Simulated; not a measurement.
# Thermal expansion of InPd

InPd (space group Pm3̄m, No. 221); a = 3.214 Å. Computed with LDA phonons from the program in the quasi-harmonic approximation.

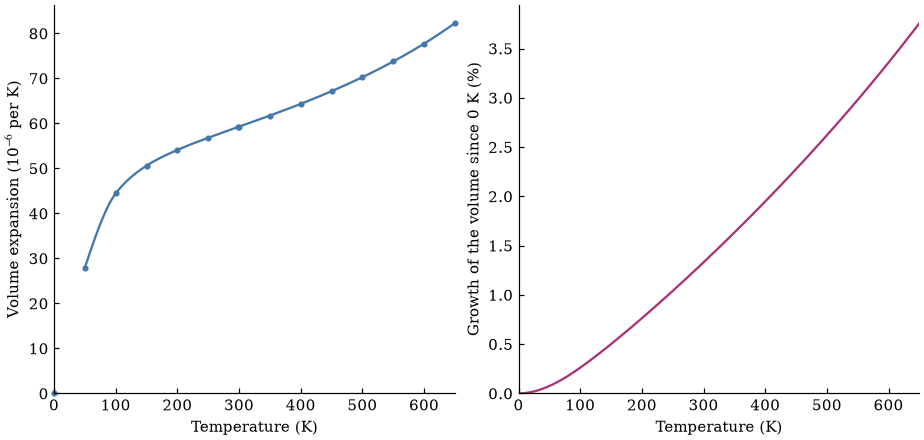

At 300 K the volume grows by 59.3 × 10⁻⁶ per kelvin, which is 19.8 × 10⁻⁶ for a length. From 0 to 650 K the volume grows by 3.76 % in all. The quasi-harmonic approximation behind this lets the phonons depend on the volume and on nothing else, which fails near melting.

Cost of the run (DFPT phonons and thermal expansion, LDA, InPd, 2 atoms, k-mesh 16×16×16, cutoff 487.2 eV, q-mesh 4×4×4): 34 min of wall time on 8 threads of Arm Neoverse V2, shared host.
